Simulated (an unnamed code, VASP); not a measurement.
# InBi in two plane-wave programs

Aim: how closely do two programs agree when they are given the same cell, functional and k mesh?

Program: the unnamed code. Level of theory: plane waves, with VASP 6.6.1 beside it; relaxation of cell and atoms at BLYP with D3(BJ). Results are calculated unless marked as measured.

### Step 1. The starting structure

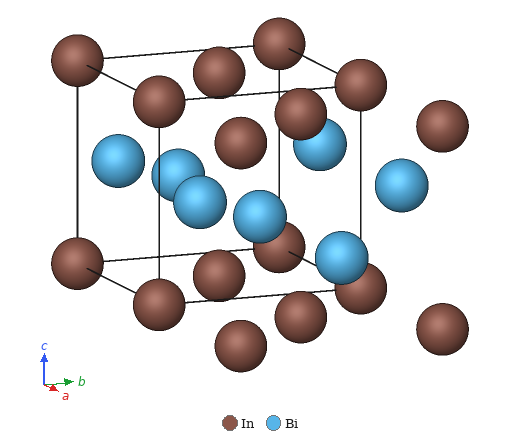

Start, viewed slightly off an axis; indium brown, bismuth blue. 2×1×1 cells are drawn. Some periodic images of atoms are drawn too.

Structure file:

```cif
data_structure
_symmetry_space_group_name_H-M 'P 1'
_symmetry_Int_Tables_number 1
_cell_length_a 5.0050
_cell_length_b 5.0050
_cell_length_c 4.7710
_cell_angle_alpha 90.000
_cell_angle_beta 90.000
_cell_angle_gamma 90.000
_cell_volume 119.51
loop_
_atom_site_label
_atom_site_type_symbol
_atom_site_fract_x
_atom_site_fract_y
_atom_site_fract_z
_atom_site_occupancy
In1 In 0.00000 0.00000 0.00000 1
In2 In 0.50000 0.50000 0.00000 1
Bi3 Bi 0.00000 0.50000 0.39300 1
Bi4 Bi 0.50000 0.00000 0.60700 1
```

### Step 2. The unnamed code: relaxation of cell and atoms, BLYP with D3(BJ)

The unnamed code runs on its default PAW (the set named soft_2) files.

The relaxed volume is the usual yardstick between codes: its relative difference is about their pressure difference at one cell divided by the bulk modulus.

File input.yaml:

```yaml
crystal:
  lattice:
    - [5.005, 0.0, 0.0]
    - [0.0, 5.005, 0.0]
    - [0.0, 0.0, 4.771]
  atoms:
    - { symbol: In, position: [0.0, 0.0, 0.0] }
    - { symbol: In, position: [0.5, 0.5, 0.0] }
    - { symbol: Bi, position: [0.0, 0.5, 0.393] }
    - { symbol: Bi, position: [0.5, 0.0, 0.607] }
hamiltonian:
  xc: blyp
  pseudopotentials: { kind: paw }
  dispersion: d3bj
kpoints:
  mp_grid: { grid: [5, 5, 5] }
scf:
  occupations: { method: fermi_dirac, width: 0.05 }
relax:
  f_tol: 0.01
  max_steps: 60
  cell: { stress_tol: 0.05 }
output:
  forces: true
  stress: true
  write_density: true
  write_potential: true
  elf: true
  volumetric_format: npy
```

Run with:

```console
dft run input.yaml --threads 4 --pin off --max-ram 9216MiB --backend cpu --events-out ev --progress --plain --runs-dir out
```

Numbers of over 12 decimals in the logs are rounded to 6 here.

The program printed:

```text
Engine: dft, aarch64-unknown-linux-gnu
Pseudopotentials: kind: paw
Pseudopotential: In, paw, valence charge 13, recommended cutoff 420 eV (normal), In.paw
Pseudopotential: Bi, paw, valence charge 15, recommended cutoff 420 eV (normal), Bi.paw
Functional definition: BLYP
  parameter beta = 0.0042
  parameter a = 0.04918
  parameter b = 0.132
  parameter c = 0.2533
  parameter d = 0.349
  exchange = b88_x(beta = beta)
  correlation = lyp_c(a = a, b = b, c = c, d = d)
Crystal: 4 atoms, lattice volume = 119.514 Å³
Basis set: ecut = 420 eV, 2363 PW (Γ), exchange–correlation on 72×72×64 points (8 copies of the dense FFT grid, shifted against one another)
Bands: 34, of which v1, the nominal top of the filled ones, is band 28 counted from 1 (27 counted from 0)
Symmetry: 16 space group operations
Space group: P4/nmm (ITA 129), of the structure as read, at distance tolerance 4.9e-5 Å
k-points: 18 of 125
Non-local potential: In, projectors of the file, l = 0: 2, l = 1: 2, l = 2: 2, l = 3: 2
Non-local potential: Bi, projectors of the file, l = 0: 2, l = 1: 2, l = 2: 2, l = 3: 2
PAW form: soft (Blöchl's): semilocal exchange-correlation on the pseudo side does not see the compensation charge
PAW frozen core: In, regenerated for the run's functional, and the local potential with it (the file was generated under x = pbe(κ = 0.804, μ = 0.219515), c = pbe(β = 0.066725))
PAW frozen core: Bi, regenerated for the run's functional, and the local potential with it (the file was generated under x = pbe(κ = 0.804, μ = 0.219515), c = pbe(β = 0.066725))
PAW one-centre angular grid: In, 590 points (default); XC on 64 Gauss nodes
PAW one-centre angular grid: Bi, 590 points (default); XC on 64 Gauss nodes
Initial density: superposition of atomic densities (neutral atoms: chi_scale 0, normalization atom), corrected by the library's trained network
Initial wavefunctions: pseudopotential atomic-orbital guess
Functional: x = b88, c = lyp
SCF iter   1: F=—  HF=-36081.932625 eV  |F-HF|=—  |Δ(HF+E_count)|=         —  Δρ=5.97e-3  dr2=3.70e-2  ethr=1.77e-3  ⟨swp⟩=7.7  Hψ=2863  notcnv=0
preconditioner: auto → Resta (q_TF=auto, 2.404 Å⁻¹)  ε∞=3.1  [insulator: Δε(μ)=0.498 eV  Ē_g=17.497 eV  σ=0.050 eV  W_gap=0.90  n_scr=26 (ndim 8)  ℏωp=25.4 eV  f_vac=0.000  D(μ)=0.88/eV (n_scr^D=0)  ε∞_Penn≈3.1]
SCF iter   2: F=—  HF=-36081.930292 eV  |F-HF|=—  |Δ(HF+E_count)|=   2.33e-3  Δρ=3.31e-3  dr2=1.20e-2  ethr=6.61e-5  ⟨swp⟩=1.6  Hψ=780  notcnv=0  defer=6
SCF iter   3: F=—  HF=-36081.930605 eV  |F-HF|=—  |Δ(HF+E_count)|=   3.14e-4  Δρ=5.21e-4  dr2=3.69e-4  ethr=2.14e-5  ⟨swp⟩=2.0  Hψ=740  notcnv=0  defer=6
SCF iter   4: F=—  HF=-36081.930694 eV  |F-HF|=—  |Δ(HF+E_count)|=   8.84e-5  Δρ=1.31e-4  dr2=2.01e-5  ethr=6.59e-7  ⟨swp⟩=3.0  Hψ=1124  notcnv=0  defer=6
SCF iter   5: F=—  HF=-36081.930696 eV  |F-HF|=—  |Δ(HF+E_count)|=   2.50e-6  Δρ=2.63e-5  dr2=7.87e-7  ethr=3.58e-8  ⟨swp⟩=2.0  Hψ=739  notcnv=0  defer=6
SCF iter   6: F=-36081.930698 eV  HF=-36081.930698 eV  |F-HF|=4.36e-8  |Δ(HF+E_count)|=   1.62e-6  Δρ=6.99e-6  dr2=6.30e-8  ethr=1.79e-10  ⟨swp⟩=10.1  Hψ=4791  notcnv=0
SCF 1 converged in 6 iterations: F = -36081.930698 eV  dr2 = 6.30e-8
  Residual-converged pass: ⟨swp⟩=1.0  Hψ=684  notcnv=0  max |occ|·‖R‖ = 7.0e-9 eV (tolerance 1.0e-8 eV)  dr2=6.30e-8  dr2_onsite=5.24e-9  max |Δocc| = 2.0e-11
  greatest PAW one-centre occupation: 0.988 electrons in one spin orbital (limit 2), on the Bi atom at site 3 (counted from 0), in its partial waves of l = 2
relax step   1: F+E_penalty+E_count = -36081.93069785 eV  Δ(F+E_penalty+E_count) = +0.000e0 eV  max|allowed force component| = 1.125e-1 eV/Å  Δτ_max = 0.0000 Å  P = +0.158 GPa  Ω = 119.514 Å³  (6 SCF iters, dr2 threshold 1.00e-7 eV, accepted)
[...]
relax step   2: F+E_penalty+E_count = -36081.93951481 eV  Δ(F+E_penalty+E_count) = -8.817e-3 eV  max|allowed force component| = 4.667e-2 eV/Å  Δτ_max = 0.0317 Å  P = -0.138 GPa  Ω = 119.786 Å³  energy of the carried Pulay correction = -5.688e-5 eV  (5 SCF iters, dr2 threshold 4.00e-7 eV, accepted)
[...]
relax step   3: F+E_penalty+E_count = -36081.94053040 eV  Δ(F+E_penalty+E_count) = -1.016e-3 eV  max|allowed force component| = 1.728e-2 eV/Å  Δτ_max = 0.0086 Å  P = +0.029 GPa  Ω = 119.526 Å³  energy of the carried Pulay correction = -2.646e-6 eV  (4 SCF iters, dr2 threshold 1.36e-7 eV, accepted)
[...]
relax step   4: F+E_penalty+E_count = -36081.94056326 eV  Δ(F+E_penalty+E_count) = -3.286e-5 eV  max|allowed force component| = 6.892e-3 eV/Å  Δτ_max = 0.0080 Å  P = -0.124 GPa  Ω = 120.103 Å³  energy of the carried Pulay correction = -1.226e-4 eV  (5 SCF iters, dr2 threshold 2.18e-8 eV, accepted)
[...]
relax step   5: F+E_penalty+E_count = -36081.94077300 eV  Δ(F+E_penalty+E_count) = -2.097e-4 eV  max|allowed force component| = 2.683e-4 eV/Å  Δτ_max = 0.0008 Å  P = +0.000 GPa  Ω = 119.795 Å³  energy of the carried Pulay correction = -5.871e-5 eV  (4 SCF iters, dr2 threshold 5.04e-8 eV, accepted)
[...]
relax step   6: F+E_penalty+E_count = -36081.94082834 eV  Δ(F+E_penalty+E_count) = -5.534e-5 eV  max|allowed force component| = 2.441e-4 eV/Å  Δτ_max = 0.0000 Å  P = -0.001 GPa  Ω = 119.795 Å³  stress off target by 1.28e-3 GPa  SCF on the basis re-selected at this cell (its energy is not comparable with the rows above)  (5 SCF iters)
basis re-selected at this cell: Δ(F+E_penalty+E_count) = -5.534e-5 eV, ΔP = -0.001 GPa vs the last step (what re-selecting the basis moved, of the pressure what is left beyond the Pulay correction that the steps carried, after the strain that the cell walked since its last selection, with what the two solves' SCF thresholds leave and, on support functions, any second-order correction that the steps lacked; it is no measure of the basis error at this ecutwfc). The dense FFT grid was sized anew with the basis: this SCF ran on 36×36×36 points, the steps before it on 36×36×32, so part of this shift can come from that change (see relax.cell in the input reference). [rest of the remark cut]
SCF converged after 5 iterations
Free energy (F): -36081.940828 eV
Harris-Foulkes:  -36081.940828 eV  (|F-HF|=7.28e-12)
Internal energy: -36081.933046 eV  (E = F + TS)
E sigma→0 (E₀):  -36081.936937 eV
Entropy (-TS):   -0.007782 eV (-1.945 meV/atom)
Fermi energy:    10.440423 eV
--- Per-component energies (eV) ---
  E_band       = -222.140938
  E_kinetic    = 1092.400637
  E_local      = -5163.504891  (includes V_loc(G=0)·N_el)
  E_nonlocal   = 1839.989730
  E_hartree    = 1822.720907
  E_xc         = -726.664058
  E_vxc        = -480.463609  (∫ρ·V_xc dr)
  E_paw        = -29726.462505  (= ΣΔE_a)
  E_vpaw       = -1156.003611  (= ΣTr[D̂ρ^β])
  E_aug_tail   = -0.000965  (compensation charges beyond the density's cutoff)
  E_ewald      = -5215.956371
  E_disp       = -3.907500  (pairwise vdW)
  E_core_change = -0.548029  (= ΣΔE_core)
  E_smearing   = -0.007782  (= −TS)
  E_closure    = 0.000000  (closes the sum)
  Σ components = -36081.940828   (vs F -36081.940828, Δ=0.00e0)
--- Forces (eV/Å), atoms counted from 1 ---
  atom   1  In     0.00000000     0.00000000     0.00000000
  atom   2  In     0.00000000     0.00000000    -0.00000000
  atom   3  Bi     0.00000000     0.00000000     0.00024413
  atom   4  Bi     0.00000000     0.00000000    -0.00024413
  max |Σ_I F_I| component: 0.00e0 eV/Å
--- Stress (GPa, compression-positive) ---
       -0.001280       0.000000       0.000000
        0.000000      -0.001280       0.000000
        0.000000       0.000000       0.000102
  P = ⅓ Tr σ = -0.0008 GPa (-0.008 kbar)
--- Band table (eV; the first three rows and the last of 18) ---
  k-point 0: bands = [... 24 lower, 7.4122, 7.8256, 8.5849, 11.4018, 11.7331, 11.7331, 13.8032, 13.8032, ... 2 higher]
  k-point 1: bands = [... 24 lower, 7.6991, 7.9431, 9.8506, 10.9038, 11.2409, 11.2409, 13.0955, 13.5800, ... 2 higher]
  k-point 2: bands = [... 24 lower, 8.4802, 8.4802, 9.8835, 9.9888, 9.9888, 12.0154, 12.5041, 14.0057, ... 2 higher]
  k-point 17: bands = [... 24 lower, 6.7484, 7.1804, 7.6240, 8.3094, 13.5605, 14.2784, 15.4683, 15.5782, ... 2 higher]
--- Relaxed structure (5 steps of the walk, 5 accepted, 1 SCFs on fresh bases) ---
  F+E_penalty+E_count = -36081.94082834 eV   max|allowed force component| = 2.441e-4 eV/Å   (the final SCF, on the basis selected at the relaxed cell)
  cell:  # Å, volume = 119.7952 Å³
    - [4.958249, 0.0, 0.0]
    - [0.0, 4.958249, 0.0]
    - [0.0, 0.0, 4.872845]
  atoms:
    - { symbol: In, position: [0, 0, -2.7269809410660357e-19] }
    - { symbol: In, position: [0.5, 0.5, -2.7269809410660357e-19] }
    - { symbol: Bi, position: [0, 0.5, 0.395994] }
    - { symbol: Bi, position: [0.5, 0, 0.604006] }
```

Elapsed: 6.5 s, on 4 threads of Arm Neoverse V2, shared host; peak memory 0.49 GiB.

### Step 3. VASP: relaxation of cell and atoms, BLYP with D3(BJ)

The same cell, functional (in two slightly different forms), mesh and smearing now go to VASP, with its own data sets and cutoff.

Lines of VASP's logs that name or quote its potential files are left out.

File INCAR:

```
SYSTEM = InBi
PREC = Accurate
ENCUT = 520
EDIFF = 1E-06
NELM = 100
ISMEAR = -1
SIGMA = 0.05
LREAL = .FALSE.
ALGO = Normal
GGA = B5
ALDAX = 1
AGGAX = 1
AGGAC = 1
ALDAC = 0
IVDW = 12
VDW_S6 = 1
VDW_S8 = 2.6996
VDW_A1 = 0.4298
VDW_A2 = 4.2359
NBANDS = 34
LORBIT = 11
LWAVE = .FALSE.
LCHARG = .FALSE.
KPAR = 4
IBRION = 2
NSW = 60
ISIF = 3
EDIFFG = -0.01
```

File POSCAR:

```
InBi
1.0
    5.0050000000      0.0000000000      0.0000000000
    0.0000000000      5.0050000000      0.0000000000
    0.0000000000      0.0000000000      4.7710000000
In Bi
2 2
Direct
    0.0000000000      0.0000000000      0.0000000000
    0.5000000000      0.5000000000      0.0000000000
    0.0000000000      0.5000000000      0.3930000000
    0.5000000000      0.0000000000      0.6070000000
```

File KPOINTS:

```
Automatic mesh
0
Gamma
5 5 5
0 0 0
```

The projector-augmented-wave data sets are In_d and Bi_d (PBE family, release 64).

Run with:

```console
mpirun -np 4 vasp_std
```

The program printed:

```text
[banner, memory and clock lines left out]
running    4 mpi-ranks, on    1 nodes
 distrk:  each k-point on    1 cores,    4 groups
 distr:  one band on    1 cores,    1 groups

 POSCAR found type information on POSCAR InBi
 POSCAR found :  2 types and       4 ions
|                                                                             |
|               ----> ADVICE to this user running VASP <----                  |
|                                                                             |
|     You enforced a specific xc type in the INCAR file but a different       |
|     [... a line on the potential file left out ...]
|     I HOPE YOU KNOW WHAT YOU ARE DOING!                                     |
|                                                                             |

 LDA part: xc-table for (Slater(with rela. corr.)+VWN5), standard interpolation
 POSCAR, INCAR and KPOINTS ok, starting setup
 FFT: planning ... GRIDC
 FFT: planning ... GRID_SOFT
 FFT: planning ... GRID
 WAVECAR not read
 entering main loop
       N       E                     dE             d eps       ncg     rms          rms(c)
DAV:   1     0.610587939604E+03    0.61059E+03   -0.28652E+04  1224   0.213E+03
DAV:   2     0.568929641761E+02   -0.55369E+03   -0.54796E+03  1224   0.534E+02
DAV:   3    -0.695621670559E+01   -0.63849E+02   -0.63252E+02  1418   0.208E+02
DAV:   4    -0.990832711424E+01   -0.29521E+01   -0.29439E+01  1442   0.477E+01
DAV:   5    -0.100597370485E+02   -0.15141E+00   -0.15138E+00  1984   0.948E+00    0.353E+00
DAV:   6    -0.997254890024E+01    0.87188E-01   -0.20354E-01  1474   0.578E+00    0.169E+00
DAV:   7    -0.995905933464E+01    0.13490E-01   -0.82198E-02  1602   0.309E+00    0.388E-01
DAV:   8    -0.995951458336E+01   -0.45525E-03   -0.84002E-03  1560   0.933E-01    0.149E-01
DAV:   9    -0.995980510777E+01   -0.29052E-03   -0.76844E-04  1832   0.207E-01    0.536E-02
DAV:  10    -0.995980850460E+01   -0.33968E-05   -0.57910E-05  1438   0.691E-02    0.160E-02
DAV:  11    -0.995981024638E+01   -0.17418E-05   -0.81897E-06  1214   0.193E-02    0.555E-03
DAV:  12    -0.995980903129E+01    0.12151E-05   -0.15757E-06   812   0.141E-02    0.170E-03
DAV:  13    -0.995980924339E+01   -0.21210E-06   -0.49113E-07   712   0.835E-03
   1 F= -.13877771E+02 E0= -.13873473E+02  d E =-.138778E+02
[...]
2 F= -.13883712E+02 E0= -.13879489E+02  d E =-.594086E-02
[...]
3 F= -.13885855E+02 E0= -.13881725E+02  d E =-.808356E-02
[...]
4 F= -.13888033E+02 E0= -.13884112E+02  d E =-.217773E-02
[...]
5 F= -.13888035E+02 E0= -.13884125E+02  d E =-.218062E-02
 curvature:  -0.83 expect dE=-0.562E-04 dE for cont linesearch -0.740E-06
 ZBRENT: accuracy reached
 trial: gam= 0.07181 g(F)=  0.600E-05 g(S)=  0.614E-04 ort = 0.663E-04 (trialstep = 0.120E+01)
 search vector abs. value=  0.102E-03
 bond charge predicted
       N       E                     dE             d eps       ncg     rms          rms(c)
DAV:   1    -0.998734393176E+01   -0.39330E-02   -0.37099E-02  1468   0.170E+00    0.157E-01
DAV:   2    -0.998679244074E+01    0.55149E-03   -0.18651E-03  1494   0.551E-01    0.828E-02
DAV:   3    -0.998657491345E+01    0.21753E-03   -0.58630E-04  1618   0.300E-01    0.202E-02
DAV:   4    -0.998657003012E+01    0.48833E-05   -0.10792E-04  1434   0.102E-01    0.880E-03
DAV:   5    -0.998656876494E+01    0.12652E-05   -0.50412E-06  1386   0.194E-02    0.515E-03
DAV:   6    -0.998656874171E+01    0.23233E-07   -0.83501E-07   678   0.987E-03
   6 F= -.13888020E+02 E0= -.13884135E+02  d E =0.154136E-04
 trial-energy change:    0.000015  1 .order   -0.000049   -0.000086   -0.000011
 step:   1.3786(harm=  1.3786)  dis= 0.00080  next Energy=   -13.888085 (dE=-0.497E-04)
 reached required accuracy - stopping structural energy minimisation
```

(Part 1 of 2 ends here.)

[Lines on the potential files, build, host, timing and source positions are cut from VASP's logs without a mark.]

[Logs are printed without paths, hosts, clocks, repeated set-up lines and the standing remarks that a program may print on its own settings, such as how far it seeks lower states.]

[Hosts, paths, dates, database ids (printed as entryN), source tags and the programs' standing remarks are cut or masked in the printed files.]
